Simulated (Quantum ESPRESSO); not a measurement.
# The valence band of CsI as photoemission sees it, part 8 of 17

Aim: the valence spectrum of CsI from He I to hard X-rays, and which orbitals make each feature.

Quantum ESPRESSO 7.5; DFT, PBE, plane waves, ultrasoft GBRV pseudopotentials, scalar-relativistic (the session's first sound run).

So far. Step 5 (The base run: bands): On this path the gap is indirect, 3.89 eV, with the valence top at M and the conduction bottom at Γ. The least direct gap is 3.97 eV. Step 6 (With spin–orbit coupling: self-consistent run): The run ends at a pressure of 0.75 GPa.

## (9) With spin–orbit coupling: bands

Level of this step: DFT, PBE, plane waves, norm-conserving PseudoDojo pseudopotentials, with spin-orbit coupling (Quantum ESPRESSO).

The bands are solved at chosen points on the fixed potential.

bands.in

```
&control
  calculation = 'bands'
  prefix = 'pes'
  outdir = './tmp'
  pseudo_dir = './pp'
  verbosity = 'high'
/
&system
  ibrav = 0
  nat = 2
  ntyp = 2
  ecutwfc = 70.0
  ecutrho = 280.0
  occupations = 'smearing'
  nbnd = 32
  smearing = 'fd'
  degauss = 0.00147
  noncolin = .true.
  lspinorb = .true.
/
&electrons
  conv_thr = 1.2e-08
  mixing_beta = 0.5
  electron_maxstep = 120
  diago_full_acc = .true.
/
ATOMIC_SPECIES
Cs 132.9055 Cs.upf
I 126.9045 I.upf
CELL_PARAMETERS angstrom
 4.566700000 0.000000000 0.000000000
 0.000000000 4.566700000 0.000000000
 0.000000000 0.000000000 4.566700000
ATOMIC_POSITIONS crystal
Cs 0.000000000 0.000000000 0.000000000
I 0.500000000 0.500000000 0.500000000
K_POINTS crystal
92
 0.00000000 0.00000000 0.00000000 1
 0.00000000 0.03333333 0.00000000 1
 0.00000000 0.06666667 0.00000000 1
 0.00000000 0.10000000 0.00000000 1
 0.00000000 0.13333333 0.00000000 1
 0.00000000 0.16666667 0.00000000 1
 ! [... 84 more points ...]
 0.50000000 0.50000000 0.03333333 1
 0.50000000 0.50000000 0.00000000 1
```

Run with:

```bash
> OMP_NUM_THREADS=1 mpirun -n 4 pw.x -nk 4 -in bands.in > bands.out
```

Output:

```text
[banner, memory and clock lines left out]
Program PWSCF v.7.5 starts

          URL

     Atomic positions and unit cell read from directory:
     ./tmp/pes.save/

     Message from routine setup:
     using ibrav=0 with symmetry is DISCOURAGED, use correct ibrav instead

     G-vector sticks info

     bravais-lattice index     =            0
     lattice parameter (alat)  =       8.6298  a.u.
     unit-cell volume          =     642.6937 (a.u.)^3
     number of atoms/cell      =            2
     number of atomic types    =            2
     number of electrons       =        16.00
     number of Kohn-Sham states=           32
     kinetic-energy cutoff     =      70.0000  Ry
     charge density cutoff     =     280.0000  Ry
     Exchange-correlation= PBE
                           (   1   4   3   4   0   0   0)
     Non magnetic calculation with spin-orbit

     celldm(1)=   8.629812  celldm(2)=   0.000000  celldm(3)=   0.000000
     celldm(4)=   0.000000  celldm(5)=   0.000000  celldm(6)=   0.000000

     crystal axes: (cart. coord. in units of alat)
               a(1) = (   1.000000   0.000000   0.000000 )
               a(2) = (   0.000000   1.000000   0.000000 )
               a(3) = (   0.000000   0.000000   1.000000 )

     reciprocal axes: (cart. coord. in units 2 pi/alat)
               b(1) = (  1.000000  0.000000  0.000000 )
               b(2) = (  0.000000  1.000000  0.000000 )
               b(3) = (  0.000000  0.000000  1.000000 )

     PseudoPot. # 1 for Cs read from file:
     ./pp/Cs.upf
     Pseudo is Norm-conserving + core correction, Zval =  9.0
     Generated using ONCVPSP code by D. R. Hamann
     Using radial grid of 2414 points, 14 beta functions with:
                l(1) =   0
                l(2) =   0
                l(3) =   1
                l(4) =   1
                l(5) =   1
                l(6) =   1
                l(7) =   2
                l(8) =   2
                l(9) =   2
               l(10) =   2
               l(11) =   3
               l(12) =   3
               l(13) =   3
               l(14) =   3

     PseudoPot. # 2 for I  read from file:
     ./pp/I.upf
     Pseudo is Norm-conserving + core correction, Zval =  7.0
     Generated using ONCVPSP code by D. R. Hamann
     Using radial grid of 1210 points, 10 beta functions with:
                l(1) =   0
                l(2) =   0
                l(3) =   1
                l(4) =   1
                l(5) =   1
                l(6) =   1
                l(7) =   2
                l(8) =   2
                l(9) =   2
               l(10) =   2

     atomic species   valence    mass     pseudopotential
     Cs                9.00   132.90550     Cs( 1.00)
     I                 7.00   126.90450     I ( 1.00)

     48 Sym. Ops., with inversion, found

                                    s                        frac. trans.

      isym =  1     identity

 cryst.   s( 1) = (     1          0          0      )
                  (     0          1          0      )
                  (     0          0          1      )

 cart.    s( 1) = (  1.0000000  0.0000000  0.0000000 )
                  (  0.0000000  1.0000000  0.0000000 )
                  (  0.0000000  0.0000000  1.0000000 )

      isym =  2     180 deg rotation - cart. axis [0,0,1]

 cryst.   s( 2) = (    -1          0          0      )
                  (     0         -1          0      )
                  (     0          0          1      )

 cart.    s( 2) = ( -1.0000000  0.0000000  0.0000000 )
                  (  0.0000000 -1.0000000  0.0000000 )
                  (  0.0000000  0.0000000  1.0000000 )

      isym =  3     180 deg rotation - cart. axis [0,1,0]

 cryst.   s( 3) = (    -1          0          0      )
                  (     0          1          0      )
                  (     0          0         -1      )

 cart.    s( 3) = ( -1.0000000  0.0000000  0.0000000 )
                  (  0.0000000  1.0000000  0.0000000 )
                  (  0.0000000  0.0000000 -1.0000000 )

      isym =  4     180 deg rotation - cart. axis [1,0,0]

 cryst.   s( 4) = (     1          0          0      )
                  (     0         -1          0      )
                  (     0          0         -1      )

 cart.    s( 4) = (  1.0000000  0.0000000  0.0000000 )
                  (  0.0000000 -1.0000000  0.0000000 )
                  (  0.0000000  0.0000000 -1.0000000 )

      isym =  5     180 deg rotation - cart. axis [1,1,0]

 cryst.   s( 5) = (     0          1          0      )
[...]
cart.    s( 5) = (  0.0000000  1.0000000  0.0000000 )
[...]
isym =  6     180 deg rotation - cart. axis [1,-1,0]

 cryst.   s( 6) = (     0         -1          0      )
[...]
cart.    s( 6) = (  0.0000000 -1.0000000  0.0000000 )
[...]
isym =  7      90 deg rotation - cart. axis [0,0,-1]

 cryst.   s( 7) = (     0         -1          0      )
[...]
cart.    s( 7) = (  0.0000000  1.0000000  0.0000000 )
[...]
isym =  8      90 deg rotation - cart. axis [0,0,1]

 cryst.   s( 8) = (     0          1          0      )
[...]
cart.    s( 8) = (  0.0000000 -1.0000000  0.0000000 )
[...]
isym =  9     180 deg rotation - cart. axis [1,0,1]

 cryst.   s( 9) = (     0          0          1      )
[...]
cart.    s( 9) = (  0.0000000  0.0000000  1.0000000 )
[...]
isym = 10     180 deg rotation - cart. axis [-1,0,1]

 cryst.   s(10) = (     0          0         -1      )
[...]
cart.    s(10) = (  0.0000000  0.0000000 -1.0000000 )
[...]
isym = 11      90 deg rotation - cart. axis [0,1,0]

 cryst.   s(11) = (     0          0         -1      )
[...]
cart.    s(11) = (  0.0000000  0.0000000  1.0000000 )
[...]
isym = 12      90 deg rotation - cart. axis [0,-1,0]

 cryst.   s(12) = (     0          0          1      )
[...]
cart.    s(12) = (  0.0000000  0.0000000 -1.0000000 )
[...]
isym = 13     180 deg rotation - cart. axis [0,1,1]

 cryst.   s(13) = (    -1          0          0      )
[...]
cart.    s(13) = ( -1.0000000  0.0000000  0.0000000 )
[...]
isym = 14     180 deg rotation - cart. axis [0,1,-1]

 cryst.   s(14) = (    -1          0          0      )
[...]
cart.    s(14) = ( -1.0000000  0.0000000  0.0000000 )
[...]
isym = 15      90 deg rotation - cart. axis [-1,0,0]

[...]
number of k points=    92  Fermi-Dirac smearing, width (Ry)=  0.0015
                       cart. coord. in units 2pi/alat
        k(    1) = (   0.0000000   0.0000000   0.0000000), wk =   0.0108696
        k(    2) = (   0.0000000   0.0333333   0.0000000), wk =   0.0108696
        k(    3) = (   0.0000000   0.0666667   0.0000000), wk =   0.0108696
        k(    4) = (   0.0000000   0.1000000   0.0000000), wk =   0.0108696
        k(    5) = (   0.0000000   0.1333333   0.0000000), wk =   0.0108696
        k(    6) = (   0.0000000   0.1666667   0.0000000), wk =   0.0108696
        k(    7) = (   0.0000000   0.2000000   0.0000000), wk =   0.0108696
        k(    8) = (   0.0000000   0.2333333   0.0000000), wk =   0.0108696
        k(    9) = (   0.0000000   0.2666667   0.0000000), wk =   0.0108696
        k(   10) = (   0.0000000   0.3000000   0.0000000), wk =   0.0108696
        k(   11) = (   0.0000000   0.3333333   0.0000000), wk =   0.0108696
        k(   12) = (   0.0000000   0.3666667   0.0000000), wk =   0.0108696
        k(   13) = (   0.0000000   0.4000000   0.0000000), wk =   0.0108696
        k(   14) = (   0.0000000   0.4333333   0.0000000), wk =   0.0108696
        k(   15) = (   0.0000000   0.4666667   0.0000000), wk =   0.0108696
        k(   16) = (   0.0000000   0.5000000   0.0000000), wk =   0.0108696
[...]
cryst. coord.
[...]
k(   85) = (   0.5000000   0.5000000   0.2333333), wk =   0.0108696
        k(   86) = (   0.5000000   0.5000000   0.2000000), wk =   0.0108696
        k(   87) = (   0.5000000   0.5000000   0.1666667), wk =   0.0108696
        k(   88) = (   0.5000000   0.5000000   0.1333333), wk =   0.0108696
        k(   89) = (   0.5000000   0.5000000   0.1000000), wk =   0.0108696
        k(   90) = (   0.5000000   0.5000000   0.0666667), wk =   0.0108696
        k(   91) = (   0.5000000   0.5000000   0.0333333), wk =   0.0108696
        k(   92) = (   0.5000000   0.5000000   0.0000000), wk =   0.0108696

     Dense  grid:    50733 G-vectors     FFT dimensions: (  45,  45,  45)

     Dynamical RAM for                 wfc:       6.21 MB

     Dynamical RAM for     wfc (w. buffer):       6.21 MB

     Dynamical RAM for           str. fact:       1.55 MB

     Dynamical RAM for           local pot:       0.00 MB

     Dynamical RAM for          nlocal pot:       9.31 MB

     Dynamical RAM for                qrad:      18.81 MB

     Dynamical RAM for          rho,v,vnew:      17.63 MB

     Dynamical RAM for           G-vectors:       3.29 MB

     Dynamical RAM for          h,s,v(r/c):       0.19 MB

     Dynamical RAM for          <psi|beta>:       0.09 MB

     Dynamical RAM for                 psi:      12.41 MB

     Dynamical RAM for                hpsi:      12.41 MB

     Dynamical RAM for      wfcinit/wfcrot:       9.33 MB

     The potential is recalculated from file :
     ./tmp/pes.save/charge-density

     Starting wfcs are   18 randomized atomic wfcs +   14 random wfcs

     Band Structure Calculation
     Davidson diagonalization with overlap

     Computing kpt #:     1  of    23 on this pool

     Computing kpt #:     2  of    23 on this pool

     Computing kpt #:     3  of    23 on this pool

     Computing kpt #:     4  of    23 on this pool

     Computing kpt #:     5  of    23 on this pool

     Computing kpt #:     6  of    23 on this pool

     Computing kpt #:     7  of    23 on this pool

     Computing kpt #:     8  of    23 on this pool

     Computing kpt #:     9  of    23 on this pool

     Computing kpt #:    10  of    23 on this pool

     Computing kpt #:    11  of    23 on this pool

     Computing kpt #:    12  of    23 on this pool

     Computing kpt #:    13  of    23 on this pool

     Computing kpt #:    14  of    23 on this pool

     Computing kpt #:    15  of    23 on this pool

     Computing kpt #:    16  of    23 on this pool

     Computing kpt #:    17  of    23 on this pool

     Computing kpt #:    18  of    23 on this pool

     Computing kpt #:    19  of    23 on this pool

     Computing kpt #:    20  of    23 on this pool

     Computing kpt #:    21  of    23 on this pool

     Computing kpt #:    22  of    23 on this pool

     Computing kpt #:    23  of    23 on this pool

     ethr =  7.50E-11,  avg # of iterations = 79.8

     End of band structure calculation

          k = 0.0000 0.0000 0.0000 (  6403 PWs)   bands (ev):

   -17.1890 -17.1890  -7.4803  -7.4803  -5.0504  -5.0504  -3.4127  -3.4127
    -3.4127  -3.4127   2.3432   2.3432   3.4009   3.4009   3.4009   3.4009
     7.0408   7.0408   7.3455   7.3455   7.3455   7.3455  10.9162  10.9162
    10.9162  10.9162  10.9967  10.9967  13.4074  13.4074  13.4074  13.4074

          k = 0.0000 0.0333 0.0000 (  6379 PWs)   bands (ev):

   -17.1887 -17.1887  -7.4805  -7.4805  -5.0503  -5.0503  -3.4140  -3.4140
    -3.4120  -3.4120   2.3364   2.3364   3.3826   3.3826   3.3990   3.3990
     7.0693   7.0693   7.3522   7.3522   7.3702   7.3702  10.9104  10.9104
    10.9177  10.9177  10.9952  10.9952  13.2984  13.2984  13.4225  13.4225

          k = 0.0000 0.0667 0.0000 (  6367 PWs)   bands (ev):

   -17.1879 -17.1879  -7.4809  -7.4809  -5.0502  -5.0502  -3.4176  -3.4176
    -3.4096  -3.4096   2.3160   2.3160   3.3312   3.3312   3.3934   3.3934
     7.1506   7.1506   7.3723   7.3723   7.4450   7.4450  10.8940  10.8940
    10.9188  10.9188  10.9953  10.9953  13.0458  13.0458  13.4676  13.4676

          k = 0.0000 0.1000 0.0000 (  6379 PWs)   bands (ev):

   -17.1866 -17.1866  -7.4817  -7.4817  -5.0499  -5.0499  -3.4233  -3.4233
    -3.4059  -3.4059   2.2808   2.2808   3.2555   3.2555   3.3842   3.3842
     7.2746   7.2746   7.4057   7.4057   7.5706   7.5706  10.8702  10.8702
    10.9121  10.9121  11.0071  11.0071  12.7387  12.7387  13.5425  13.5425

          k = 0.0000 0.1333 0.0000 (  6383 PWs)   bands (ev):

[...]
k = 0.0000 0.1667 0.0000 (  6387 PWs)   bands (ev):

[...]
k = 0.0000 0.2000 0.0000 (  6375 PWs)   bands (ev):

[...]
k = 0.0000 0.2333 0.0000 (  6371 PWs)   bands (ev):

[...]
k = 0.0000 0.2667 0.0000 (  6379 PWs)   bands (ev):

[...]
k = 0.0000 0.3000 0.0000 (  6363 PWs)   bands (ev):

[...]
k = 0.0000 0.3333 0.0000 (  6359 PWs)   bands (ev):

[...]
k = 0.0000 0.3667 0.0000 (  6367 PWs)   bands (ev):

[...]
k = 0.0000 0.4000 0.0000 (  6383 PWs)   bands (ev):

[...]
k = 0.0000 0.4333 0.0000 (  6379 PWs)   bands (ev):

[...]
k = 0.0000 0.4667 0.0000 (  6391 PWs)   bands (ev):

[...]
k = 0.0000 0.5000 0.0000 (  6382 PWs)   bands (ev):

[...]
k = 0.0667 0.0667 0.0000 (  6363 PWs)   bands (ev):

[...]
k = 0.0333 0.0333 0.0000 (  6383 PWs)   bands (ev):

[...]
k = 0.0000 0.0000 0.0000 (  6403 PWs)   bands (ev):

[...]
k = 0.0333 0.0333 0.0333 (  6376 PWs)   bands (ev):

[...]
k = 0.0667 0.0667 0.0667 (  6367 PWs)   bands (ev):

[...]
k = 0.1000 0.1000 0.1000 (  6373 PWs)   bands (ev):

[...]
10.6277  10.6277  11.4001  11.4001  12.9242  12.9242  12.9582  12.9582

          k = 0.1333 0.1333 0.1333 (  6370 PWs)   bands (ev):

   -17.1769 -17.1769  -7.4732  -7.4732  -5.0613  -5.0613  -3.4701  -3.4701
    -3.4037  -3.4037   2.1035   2.1035   2.9726   2.9726   3.1715   3.1715
     7.9939   7.9939   8.0517   8.0517   8.0572   8.0572  10.4197  10.4197
    10.4222  10.4222  11.4537  11.4537  12.8372  12.8372  12.8904  12.8904

          k = 0.1667 0.1667 0.1667 (  6358 PWs)   bands (ev):

   -17.1708 -17.1708  -7.4602  -7.4602  -5.0749  -5.0749  -3.4976  -3.4976
    -3.4199  -3.4199   2.0263   2.0263   2.8559   2.8559   3.0625   3.0625
     8.3180   8.3180   8.3878   8.3878   8.4310   8.4310  10.2270  10.2270
[... further rows ...]
```

The job ended after 3.5 min (4 MPI ranks of Arm Neoverse V2, shared host; 14 min of CPU time).

Numbers from this step:

```
gap on the path              : 3.640 eV
least direct gap on the path : 3.640 eV
```

Electronic bands along the path, in eV, zero at the valence-band maximum; v1 is the highest filled band, c1 the lowest empty one:

```tsv
point	v4	v3	v2	v1	c1	c2	c3	c4
Γ	0.00	0.00	0.00	0.00	3.64	3.64	3.94	3.94
X	-0.71	-0.71	-0.18	-0.18	4.97	4.97	6.24	6.24
M	-0.90	-0.90	-0.12	-0.12	4.01	4.01	4.69	4.69
Γ	0.00	0.00	0.00	0.00	3.64	3.64	3.94	3.94
R	-1.32	-1.32	-1.32	-1.32	6.63	6.63	7.08	7.08
X	-0.71	-0.71	-0.18	-0.18	4.97	4.97	6.24	6.24
jump to R	-1.32	-1.32	-1.32	-1.32	6.63	6.63	7.08	7.08
M	-0.90	-0.90	-0.12	-0.12	4.01	4.01	4.69	4.69
```

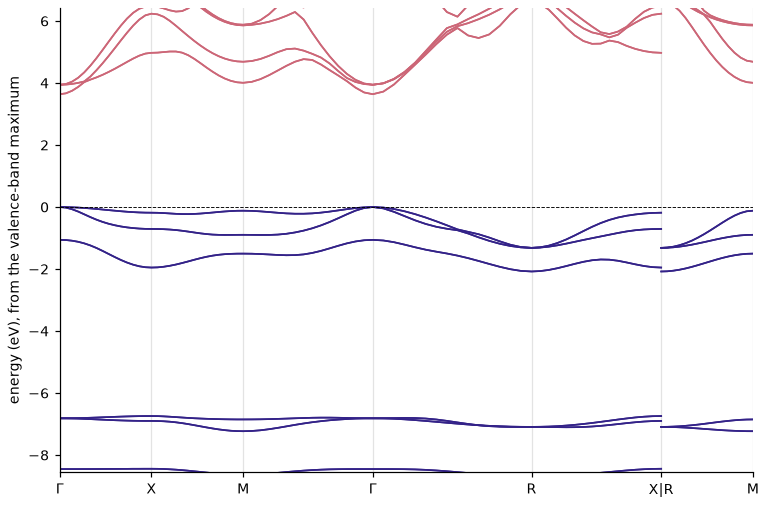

Electronic bands along the path; lines of filled and empty bands in two colours.

Side by side:

```tsv
quantity	this run	base run	difference
gap on the path (eV)	3.6399	3.8882	-0.248
least direct gap on the path (eV)	3.6399	3.9731	-0.333
```

One result that differs is the least direct gap on the path, 3.64 eV against 3.97 eV.

(Continued in part 9 of 17.)

[Logs are printed without paths, hosts, clocks, repeated set-up lines and the standing remarks that a program may print on its own settings, such as how far it seeks lower states.]

[Hosts, paths, dates, database ids (printed as entryN), source tags and the programs' standing remarks are cut or masked in the printed files.]

[Maps of the electrostatic potential energy from the unnamed code leave out the sawtooth potential of an applied field or a dipole correction, so their vacuum need not be flat; work functions include it.]

[Peak lists hold at most the 14 tallest peaks of each spectrum; further lines can be left out.]
